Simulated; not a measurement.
**Heat carried by phonons in TePb (Fm-3m)**

Aim: the lattice thermal conductivity of TePb against temperature, and which phonons carry it.

What experiment has found for this phase:
- thermal conductivity 2.4 W/m/K near room temperature (given in “Ultralow thermal conductivity from transverse acoustic phonon suppression in distorted crystalline \alpha-MgAgSb”, 2020, arxiv:2001.07070)
- thermal conductivity 2.4 W/m/K near room temperature (given in “Ultralow thermal conductivity from transverse acoustic phonon suppression in distorted crystalline α-MgAgSb”, 2020, pmc:7029039)

Main program and level: unnamed code; DFT LDA, scalar-relativistic, plane waves, PAW; PAW set soft_1.

### Step 1. The starting structure

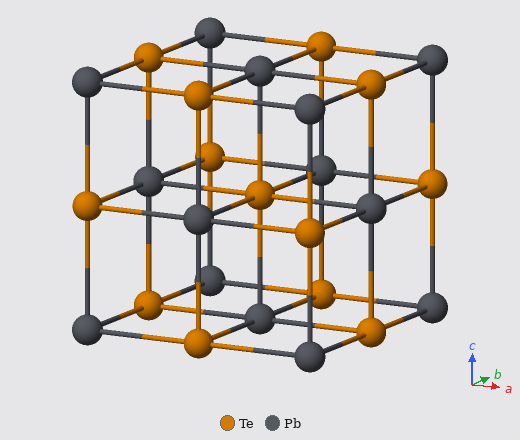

Start, viewed from a free direction; tellurium orange, lead dark grey. This picture shows the conventional cell, with its axes. Some periodic images of atoms are drawn too.

### Step 2. A first coarse run

A cheap single point shows whether the cell is a metal or an insulator and how far it is from rest; that sets the k-mesh and the occupations of what follows.

Contents of input.yaml:

```yaml
crystal:
  lattice:
    - [0.0, 3.231, 3.231]
    - [3.231, 0.0, 3.231]
    - [3.231, 3.231, 0.0]
  atoms:
    - { symbol: Te, position: [0.5, 0.5, 0.5] }
    - { symbol: Pb, position: [0.0, 0.0, 0.0] }
kpoints:
  mp_grid: { grid: [6, 6, 6] }
hamiltonian:
  xc: lda
  pseudopotentials: { kind: paw, paw: { folder: soft_1 }, xc_functional: pbe }
scf:
  occupations: { method: gaussian, width: 0.1 }
  lower_state_search: "off"
output:
  forces: true
  stress: true
  eigenvalues: true
```

Started as:

```bash
> dft run input.yaml --threads 18 --pin off --max-ram 92160MiB --backend cuda --events-out ev --progress --plain --runs-dir out --max-vram 78GiB
```

Numbers of over 12 decimals in the logs are rounded to 6 here.

The program printed:

```text
Engine: dft, aarch64-unknown-linux-gnu
Pseudopotentials: kind: paw
Pseudopotential: Te, paw, valence charge 16, recommended cutoff 420 eV (normal), soft_1/Te.paw
Pseudopotential: Pb, paw, valence charge 14, recommended cutoff 420 eV (normal), soft_1/Pb.paw
Functional definition: SPW92
  exchange = slater_x
  correlation = pw_c
device memory: the entry about to start is reckoned to put 0.9 GiB on a device that reports 170.5 GiB free (of which the cap on the GPU budget leaves the run 78.0 GiB)
GPU FFT provider: cuFFT
GPU libraries: cuBLAS 13.8.1, cuFFT 12.4.0, cuSOLVER 12.3.2
GPU matrix products: emulated (plane waves: as basis.precision tells), large ones in fixed point in workspaces of 1.00 GiB
Crystal: 2 atoms, lattice volume = 67.459 Å³
Basis set: ecut = 420 eV, 1363 PW (Γ)
Bands: 19, of which v1, the nominal top of the filled ones, is band 15 counted from 1 (14 counted from 0)
Symmetry: 48 space group operations
Space group: Fm-3m (ITA 225), of the structure as read, at distance tolerance 4.1e-5 Å
k-points: 16 of 216
Non-local potential: Te, projectors of the file, l = 0: 2, l = 1: 2, l = 2: 2, l = 3: 1
Non-local potential: Pb, projectors of the file, l = 0: 2, l = 1: 2, l = 2: 2, l = 3: 1
PAW form: soft (Blöchl's): semilocal exchange-correlation on the pseudo side does not see the compensation charge
PAW frozen core: Te, regenerated for the run's functional, and the local potential with it (the file was generated under x = pbe(κ = 0.804, μ = 0.219515), c = pbe(β = 0.066725))
PAW frozen core: Pb, regenerated for the run's functional, and the local potential with it (the file was generated under x = pbe(κ = 0.804, μ = 0.219515), c = pbe(β = 0.066725))
PAW one-centre angular grid: Te, 590 points (default); XC on 64 Gauss nodes
PAW one-centre angular grid: Pb, 590 points (default); XC on 64 Gauss nodes
Initial density: superposition of atomic densities (chi_scale 0.1, normalization cell, long waves kept (reshape's long-wave potential 0.00 eV rms))
Initial wavefunctions: pseudopotential atomic-orbital guess
GPU buffer pool allocated for 32768 grid points (all kernels)
GPU transforms: local potential and band sums: pruned to the plane-wave sphere, on 30×32×32
Functional: x = slater, c = lda
SCF iter   1: F=—  HF=-18432.542013 eV  |F-HF|=—  |Δ(HF+E_count)|=         —  Δρ=2.58e-2  dr2=1.25e0  ethr=3.10e-3  ⟨swp⟩=7.5  Hψ=1801  notcnv=0
preconditioner: auto → none  [insulator: Δε(μ)=0.960 eV  Ē_g=14.175 eV  σ=0.100 eV  W_gap=1.00  n_scr=14 (ndim 8)  ℏωp=20.2 eV  f_vac=0.000  D(μ)=0.00/eV (n_scr^D=0)  ε∞_Penn≈3.0]
SCF iter   2: F=—  HF=-18432.163714 eV  |F-HF|=—  |Δ(HF+E_count)|=   3.78e-1  Δρ=9.17e-3  dr2=1.12e-1  ethr=3.10e-3  ⟨swp⟩=3.9  Hψ=717  notcnv=0
SCF iter   3: F=—  HF=-18432.120247 eV  |F-HF|=—  |Δ(HF+E_count)|=   4.35e-2  Δρ=2.91e-3  dr2=4.88e-3  ethr=3.73e-4  ⟨swp⟩=3.0  Hψ=757  notcnv=0
SCF iter   4: F=—  HF=-18432.118866 eV  |F-HF|=—  |Δ(HF+E_count)|=   1.38e-3  Δρ=6.11e-4  dr2=2.09e-4  ethr=1.63e-5  ⟨swp⟩=2.1  Hψ=544  notcnv=0
SCF iter   5: F=—  HF=-18432.118860 eV  |F-HF|=—  |Δ(HF+E_count)|=   5.71e-6  Δρ=9.07e-5  dr2=6.39e-6  ethr=6.96e-7  ⟨swp⟩=2.6  Hψ=481  notcnv=0
SCF iter   6: F=—  HF=-18432.118893 eV  |F-HF|=—  |Δ(HF+E_count)|=   3.23e-5  Δρ=1.81e-5  dr2=8.89e-8  ethr=3.33e-10  ⟨swp⟩=6.4  Hψ=2058  notcnv=0
SCF iter   7: F=-18432.118893 eV  HF=-18432.118893 eV  |F-HF|=3.70e-9  |Δ(HF+E_count)|=   6.31e-8  Δρ=3.42e-6  dr2=7.16e-9  ethr=2.96e-10  ⟨swp⟩=3.0  Hψ=1069  notcnv=0
SCF 1 converged in 7 iterations: F = -18432.118893 eV  dr2 = 7.16e-9
  greatest PAW one-centre occupation: 0.999 electrons in one spin orbital (limit 2), on the Te atom at site 0 (counted from 0), in its partial waves of l = 2
SCF converged after 7 iterations
Free energy (F): -18432.118893 eV
Harris-Foulkes:  -18432.118893 eV  (|F-HF|=3.70e-9)
Internal energy: -18432.118893 eV  (E = F + TS)
E sigma→0 (E₀):  -18432.118893 eV
Entropy (-TS):   -0.000000 eV (-0.000 meV/atom)
Fermi energy:    8.746545 eV
--- Per-component energies (eV) ---
  E_band       = -322.502436
  E_kinetic    = 465.921974
  E_local      = -2726.748813  (includes V_loc(G=0)·N_el)
  E_nonlocal   = 381.099852
  E_hartree    = 1233.909849
  E_xc         = -326.742654
  E_vxc        = -241.800457  (∫ρ·V_xc dr)
  E_paw        = -14607.241021  (= ΣΔE_a)
  E_vpaw       = -668.794822  (= ΣTr[D̂ρ^β])
  E_aug_tail   = 0.000066  (compensation charges beyond the density's cutoff)
  E_ewald      = -2852.919164
  E_core_change = 0.601018  (= ΣΔE_core)
  E_smearing   = -0.000000  (= −TS)
  E_closure    = -0.000000  (closes the sum)
  Σ components = -18432.118893   (vs F -18432.118893, Δ=0.00e0)
--- Forces (eV/Å), atoms counted from 1 ---
  atom   1  Te     0.00000000    -0.00000000     0.00000000
  atom   2  Pb     0.00000000    -0.00000000    -0.00000000
  max |Σ_I F_I| component: 4.39e-25 eV/Å
--- Stress (GPa, compression-positive) ---
       -1.695433       0.000000       0.000000
        0.000000      -1.695433       0.000000
       -0.000000      -0.000000      -1.695433
  P = ⅓ Tr σ = -1.6954 GPa (-16.954 kbar)
--- Band table (eV; the first three rows and the last of 16) ---
  k-point 0: bands = [... 11 lower, 2.6885, 7.1076, 7.1076, 7.1076, 12.4344, 12.4344, 12.4344, 14.2869]
  k-point 1: bands = [... 11 lower, 1.9863, 7.1814, 7.1814, 7.4740, 11.2587, 11.5242, 11.5242, 14.0891]
  k-point 2: bands = [... 11 lower, 0.6194, 7.4024, 7.4024, 8.0297, 9.8175, 10.2437, 10.2437, 15.0099]
  k-point 15: bands = [... 11 lower, 0.5120, 4.2763, 5.0999, 7.1833, 11.1737, 12.7574, 14.3601, 14.3996]
```

Wall time 0.95 s (1 × NVIDIA GB200 with 18 threads of Arm Neoverse V2, shared host); peak memory 1.1 GiB.

In the SCF lines HF is the Harris–Foulkes energy and dr2 the Hartree energy of the density residual, in eV; the loop may stop once dr2 is under the threshold and the program's other checks hold. Hψ counts applications of the Hamiltonian.

Numbers from this step:

| Property | Result |
| --- | --- |
| pressure | -1.695 GPa |
| volume per atom | 33.73 Å³/atom |
| gap on the k-mesh | 0.6560 eV |

The start is under -1.7 GPa at this level and looks like an insulator or semiconductor on this mesh.

### Step 3. Finding the static equilibrium

The vibrations must be taken about the equilibrium of this functional, not about the starting cell, so the structure is relaxed.

input.yaml, the sections that differ from step 2:

```yaml
kpoints:
  mp_grid: { grid: [8, 8, 8] }
scf:
  occupations: { method: gaussian, width: 0.02 }
  lower_state_search: "off"
relax:
  adjacent_minimum: "off"
  f_tol: 0.005
  max_steps: 80
  cell: { stress_tol: 0.05 }
# crystal, hamiltonian, output: as in step 2
```

The program printed:

```text
[...]
Crystal: 2 atoms, lattice volume = 67.459 Å³
Basis set: ecut = 420 eV, 1363 PW (Γ)
Bands: 19, of which v1, the nominal top of the filled ones, is band 15 counted from 1 (14 counted from 0)
Symmetry: 48 space group operations
[...]
k-points: 29 of 512
[...]
SCF iter   1: F=—  HF=-18432.540401 eV  |F-HF|=—  |Δ(HF+E_count)|=         —  Δρ=2.57e-2  dr2=1.26e0  ethr=3.10e-3  ⟨swp⟩=7.8  Hψ=3218  notcnv=0
[...]
SCF iter   2: F=—  HF=-18432.162988 eV  |F-HF|=—  |Δ(HF+E_count)|=   3.77e-1  Δρ=9.25e-3  dr2=1.14e-1  ethr=3.10e-3  ⟨swp⟩=4.0  Hψ=1306  notcnv=0
[...]
SCF iter   7: F=-18432.117764 eV  HF=-18432.117764 eV  |F-HF|=7.47e-9  |Δ(HF+E_count)|=   6.24e-8  Δρ=3.92e-6  dr2=1.17e-8  ethr=3.33e-10  ⟨swp⟩=5.6  Hψ=2738  notcnv=0
SCF 1 converged in 7 iterations: F = -18432.117764 eV  dr2 = 1.17e-8
[...]
relax step   1: F+E_penalty+E_count = -18432.11776387 eV  Δ(F+E_penalty+E_count) = +0.000e0 eV  max|allowed force component| = 4.394e-25 eV/Å  Δτ_max = 0.0000 Å  P = -1.700 GPa  Ω = 67.459 Å³  (7 SCF iters, dr2 threshold 1.00e-7 eV, accepted)
[...]
Crystal: 2 atoms, lattice volume = 64.089 Å³
Basis set: ecut = 420 eV, 1243 PW (Γ)
[...]
iter 1 solved again at ethr=2.29e-6 eV; its pass at ethr=3.10e-3 eV (dr2=6.86e-4 eV) is discarded
[...]
SCF iter   2: F=—  HF=-18432.130442 eV  |F-HF|=—  |Δ(HF+E_count)|=   6.17e-5  Δρ=4.13e-4  dr2=1.30e-4  ethr=2.19e-6  ⟨swp⟩=1.0  Hψ=551  notcnv=0
[...]
SCF iter   6: F=-18432.130473 eV  HF=-18432.130473 eV  |F-HF|=1.09e-11  |Δ(HF+E_count)|=  7.13e-10  Δρ=1.54e-7  dr2=1.04e-11  ethr=3.71e-12  ⟨swp⟩=3.1  Hψ=2306  notcnv=0
SCF 2 converged in 6 iterations: F = -18432.130473 eV  dr2 = 1.04e-11
relax step   2: F+E_penalty+E_count = -18432.13047303 eV  Δ(F+E_penalty+E_count) = -1.271e-2 eV  max|allowed force component| = 1.809e-25 eV/Å  Δτ_max = 0.0000 Å  P = +0.674 GPa  Ω = 64.089 Å³  energy of the carried Pulay correction = +7.216e-4 eV  (6 SCF iters, dr2 threshold 2.00e-7 eV, accepted)
[...]
Crystal: 2 atoms, lattice volume = 65.012 Å³
[...]
SCF iter   6: F=-18432.132053 eV  HF=-18432.132053 eV  |F-HF|=7.28e-12  |Δ(HF+E_count)|=  2.62e-10  Δρ=1.45e-7  dr2=9.00e-12  ethr=1.79e-12  ⟨swp⟩=2.7  Hψ=2266  notcnv=0
SCF 3 converged in 6 iterations: F = -18432.132053 eV  dr2 = 9.00e-12
relax step   3: F+E_penalty+E_count = -18432.13205305 eV  Δ(F+E_penalty+E_count) = -1.580e-3 eV  max|allowed force component| = 5.062e-26 eV/Å  Δτ_max = 0.0000 Å  P = -0.045 GPa  Ω = 65.012 Å³  energy of the carried Pulay correction = +5.179e-4 eV  (6 SCF iters, dr2 threshold 2.00e-7 eV, accepted)
[...]
SCF iter   1: F=—  HF=-18432.131467 eV  |F-HF|=—  |Δ(HF+E_count)|=         —  Δρ=5.32e-5  dr2=3.30e-7  ethr=1.44e-7  ⟨swp⟩=3.7  Hψ=4923  notcnv=0
[...]
SCF iter   2: F=—  HF=-18432.131545 eV  |F-HF|=—  |Δ(HF+E_count)|=   7.78e-5  Δρ=2.42e-5  dr2=5.64e-8  ethr=1.10e-9  ⟨swp⟩=2.0  Hψ=984  notcnv=0
[...]
SCF iter   4: F=—  HF=-18432.131545 eV  |F-HF|=—  |Δ(HF+E_count)|=   1.29e-9  Δρ=3.84e-7  dr2=4.01e-11  ethr=7.59e-12  ⟨swp⟩=2.0  Hψ=760  notcnv=0
[...]
SCF iter   9: F=-18432.131545 eV  HF=-18432.131545 eV  |F-HF|=3.64e-12  |Δ(HF+E_count)|=  7.28e-12  Δρ=5.78e-11  dr2=4.00e-18  ethr=1.00e-12  ⟨swp⟩=3.1  Hψ=2251  notcnv=0
SCF 4 converged in 9 iterations: F = -18432.131545 eV  dr2 = 4.00e-18
relax step   4: F+E_penalty+E_count = -18432.13154490 eV  Δ(F+E_penalty+E_count) = +5.082e-4 eV  max|allowed force component| = 6.816e-28 eV/Å  Δτ_max = 0.0000 Å  P = -0.048 GPa  Ω = 65.012 Å³  stress off target by 4.79e-2 GPa  SCF on the basis re-selected at this cell (its energy is not comparable with the rows above)  (9 SCF iters)
basis re-selected at this cell: Δ(F+E_penalty+E_count) = +5.082e-4 eV, ΔP = -0.003 GPa vs the last step (what re-selecting the basis moved, of the pressure what is left beyond the Pulay correction that the steps carried, after the strain that the cell walked since its last selection, with what the two solves' SCF thresholds leave and, on support functions, any second-order correction that the steps lacked; it is no m [...]
SCF converged after 9 iterations
Free energy (F): -18432.131545 eV
[...]
Internal energy: -18432.131545 eV  (E = F + TS)
E sigma→0 (E₀):  -18432.131545 eV
Fermi energy:    9.320524 eV
[...]
--- Stress (GPa, compression-positive) ---
       -0.047869      -0.000000      -0.000000
       -0.000000      -0.047869      -0.000000
       -0.000000       0.000000      -0.047869
  P = ⅓ Tr σ = -0.0479 GPa (-0.479 kbar)
--- Band table (eV; the first three rows and the last of 29) ---
  k-point 0: bands = [... 11 lower, 3.3865, 7.5677, 7.5677, 7.5677, 13.0793, 13.0793, 13.0793, 14.8097]
  k-point 1: bands = [... 11 lower, 2.9101, 7.6108, 7.6108, 7.8388, 12.2773, 12.4677, 12.4677, 14.5938]
  k-point 2: bands = [... 11 lower, 1.8584, 7.7450, 7.7450, 8.3220, 11.0661, 11.4064, 11.4064, 14.9046]
  k-point 28: bands = [... 11 lower, 0.8205, 4.9952, 4.9952, 8.6435, 10.5989, 14.2364, 14.2364, 15.9309]
--- Relaxed structure (3 steps of the walk, 3 accepted, 1 SCFs on fresh bases) ---
  F+E_penalty+E_count = -18432.13154490 eV   max|allowed force component| = 6.816e-28 eV/Å   (the final SCF, on the basis selected at the relaxed cell)
  cell:  # Å, volume = 65.0115 Å³
    - [0, 3.191441, 3.191441]
    - [3.191441, 0, 3.191441]
    - [3.191441, 3.191441, 0]
  atoms:
    - { symbol: Te, position: [0.500000, 0.500000, 0.500000] }
    - { symbol: Pb, position: [0, 0, 0] }
```

Elapsed: 3 s, on 1 × NVIDIA GB200 with 18 threads; peak memory 1.2 GiB; 5.3 s of CPU time.

The steps of the relaxation:

```csv
step,energy less that of the first step (eV),largest force component (eV/Å),pressure (GPa),volume (Å³)
1,0.0000,0.0000,-1.70,67.46
2,-0.0127,0.0000,0.67,64.09
3,-0.0143,0.0000,-0.05,65.01
4*,-0.0138,0.0000,-0.05,65.01
```

Relaxation steps marked * repeat the geometry before them on a plane-wave basis chosen anew for their cell, so energy and pressure can jump there.

The run keeps the 48 symmetry operations that it works with, so distortions that break them were not tested.

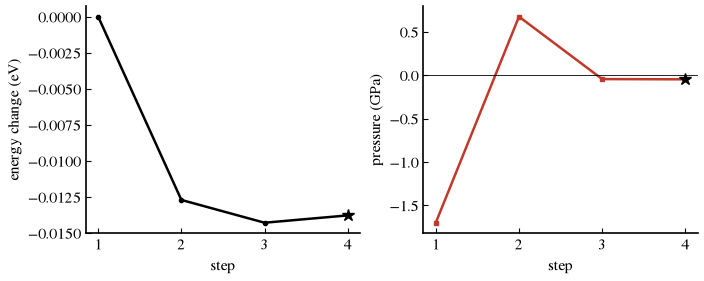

Energy and pressure along the relaxation. Stars mark steps on a basis chosen anew.

```csv
"conventional cell, symmetrised",before,after,change
a (Å),6.462,6.383,-1.2 %
b (Å),6.462,6.383,-1.2 %
c (Å),6.462,6.383,-1.2 %
volume (Å³/atom),33.73,32.51,-3.6 %
```

The relaxed structure:

```xyz
2
Lattice="0.0000 3.1914 3.1914 3.1914 0.0000 3.1914 3.1914 3.1914 0.0000" Properties=species:S:1:pos:R:3 pbc="T T T"
Te    3.1914    3.1914    3.1914
Pb    0.0000    0.0000    0.0000
```

Numbers from this step:

| Quantity | Value |
| --- | --- |
| pressure | -0.04787 GPa |
| gap on the k-mesh | 0.5784 eV |
| volume per atom | 32.51 Å³/atom |

The relaxation ends with a pressure of -0.05 GPa.

### Step 4. A second relaxation

The relaxation is run once more from where the first one ended, as the script does after a large change of volume or of the gap, with mesh and occupations reviewed.

input.yaml, the sections that differ from step 3:

```yaml
crystal:
  lattice:
    - [0.0, 3.1914407362, 3.1914407362]
    - [3.1914407362, 0.0, 3.1914407362]
    - [3.1914407362, 3.1914407362, 0.0]
  atoms:
    - { symbol: Te, position: [0.5, 0.5, 0.5] }
    - { symbol: Pb, position: [0.0, 0.0, 0.0] }
kpoints:
  mp_grid: { grid: [10, 10, 10] }
# hamiltonian, scf, output, relax: as in step 3
```

The program printed:

```text
[...]
Crystal: 2 atoms, lattice volume = 65.012 Å³
Basis set: ecut = 420 eV, 1243 PW (Γ)
Bands: 19, of which v1, the nominal top of the filled ones, is band 15 counted from 1 (14 counted from 0)
Symmetry: 48 space group operations
[...]
k-points: 47 of 1000
[...]
k-point 46: bands = [... 11 lower, 0.9086, 4.7593, 5.2886, 8.2142, 11.1645, 13.6770, 14.8035, 15.4389]
--- Relaxed structure (2 steps of the walk, 2 accepted, 1 SCFs on fresh bases) ---
[...]
cell:  # Å, volume = 64.8989 Å³
    - [0, 3.189596, 3.189596]
    - [3.189596, 0, 3.189596]
    - [3.189596, 3.189596, 0]
  atoms:
    - { symbol: Te, position: [0.5, 0.5, 0.5] }
    - { symbol: Pb, position: [0, 0, 0] }
[key lines of the parts left out:]
SCF converged after 7 iterations
Free energy (F): -18432.131847 eV
Fermi energy:    9.348032 eV
P = ⅓ Tr σ = 0.0259 GPa (0.259 kbar)
```

Elapsed: 2 s, on 1 × NVIDIA GB200 with 18 threads; peak memory 1.1 GiB.

Little changed from the start: no atom moved by 0.005 Å and no cell edge by 0.1 %.

Numbers from this step:

- pressure: 0.02592 GPa
- gap on the k-mesh: 0.5748 eV
- volume per atom: 32.45 Å³/atom

### Step 5. Relaxing to small residual forces and stress

The relaxation is repeated with tighter thresholds on force and stress, since phonons are sensitive to what is left; a change of mesh or smearing in the input moves the cell too.

input.yaml, the sections that differ from step 4:

```yaml
crystal:
  lattice:
    - [0.0, 3.1895962883, 3.1895962883]
    - [3.1895962883, 0.0, 3.1895962883]
    - [3.1895962883, 3.1895962883, 0.0]
  atoms:
    - { symbol: Te, position: [0.5, 0.5, 0.5] }
    - { symbol: Pb, position: [0.0, 0.0, 0.0] }
kpoints:
  mp_grid: { grid: [12, 12, 12] }
scf:
  occupations: { method: fixed }
  lower_state_search: "off"
relax:
  adjacent_minimum: "off"
  f_tol: 0.001
  max_steps: 60
  cell: { stress_tol: 0.01 }
# hamiltonian, output: as in step 4
```

The program printed:

```text
[...]
Crystal: 2 atoms, lattice volume = 64.899 Å³
Basis set: ecut = 420 eV, 1243 PW (Γ)
Bands: 19, of which v1, the nominal top of the filled ones, is band 15 counted from 1 (14 counted from 0)
Symmetry: 48 space group operations
[...]
k-points: 72 of 1728
[...]
k-point 71: bands = [... 11 lower, 0.8369, 5.0067, 5.0067, 8.6620, 10.6186, 14.2567, 14.2567, 15.9552]
--- Relaxed structure (3 steps of the walk, 3 accepted, 1 SCFs on fresh bases) ---
[...]
cell:  # Å, volume = 64.9312 Å³
    - [0, 3.190125, 3.190125]
    - [3.190125, 0, 3.190125]
    - [3.190125, 3.190125, 0]
  atoms:
    - { symbol: Te, position: [0.500000, 0.500000, 0.500000] }
    - { symbol: Pb, position: [0, 0, 0] }
[key lines of the parts left out:]
SCF converged after 5 iterations
Free energy (F): -18432.131833 eV
Fermi energy:    9.052239 eV
P = ⅓ Tr σ = 0.0001 GPa (0.001 kbar)
```

Elapsed: 2.6 s, on 1 × NVIDIA GB200 with 18 threads; peak memory 1.1 GiB; 7.3 s of CPU time.

Little changed from the start: no atom moved by 0.005 Å and no cell edge by 0.1 %.

This step gave:

* pressure: 7.48e-5 GPa
* gap on the k-mesh: 0.5759 eV
* volume per atom: 32.47 Å³/atom

The residual pressure is 7.5e-5 GPa, small enough for phonons.

[end of part 1 of 2]

[Logs are printed without paths, hosts, clocks, repeated set-up lines and the standing remarks that a program may print on its own settings, such as how far it seeks lower states.]

[Hosts, paths, dates, database ids (printed as entryN), source tags and the programs' standing remarks are cut or masked in the printed files.]

[A step with changed settings may run another functional than the one named; its input shows which.]
